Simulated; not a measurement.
# Real and imaginary parts of ε for CsCl

CsCl (space group Pm3̄m, No. 221), a = 4.123 Å. The response was computed with PBEsol and spin–orbit coupling, for independent particles, on a mesh of 8 × 8 × 8 k-points with the bands interpolated in between, with Gaussian lines of 0.17 eV full width.

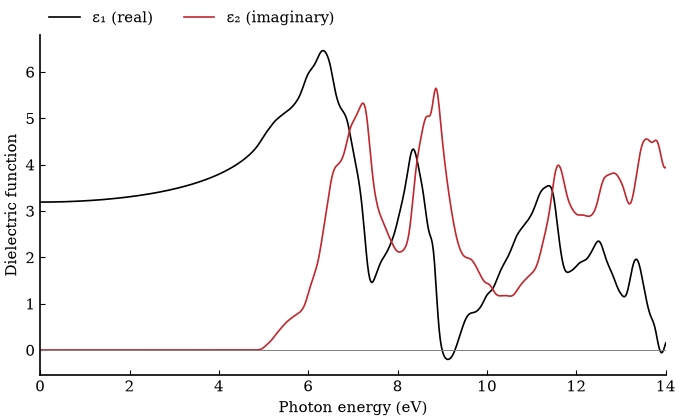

**What refractive index does the plot give for light well below the gap?** √3.19 = 1.79.

**At which photon energy is ε₂ largest?** At 8.8 eV, though the peak at 7.2 eV comes close.

The attraction between electron and hole is left out; with a gap this wide it binds excitons that shape the first part of a measured spectrum. Local fields are left out too. The gap of PBEsol is as a rule too small: direct transitions that show just above it here may need more energy in the real crystal.

Measured cost: 36 s on 4 threads of Arm Neoverse V2, shared host (SCF, optical response and bands, PBEsol, spin-orbit, CsCl, 2 atoms, k-mesh 6×6×6, cutoff 420 eV, dense mesh 8×8×8).
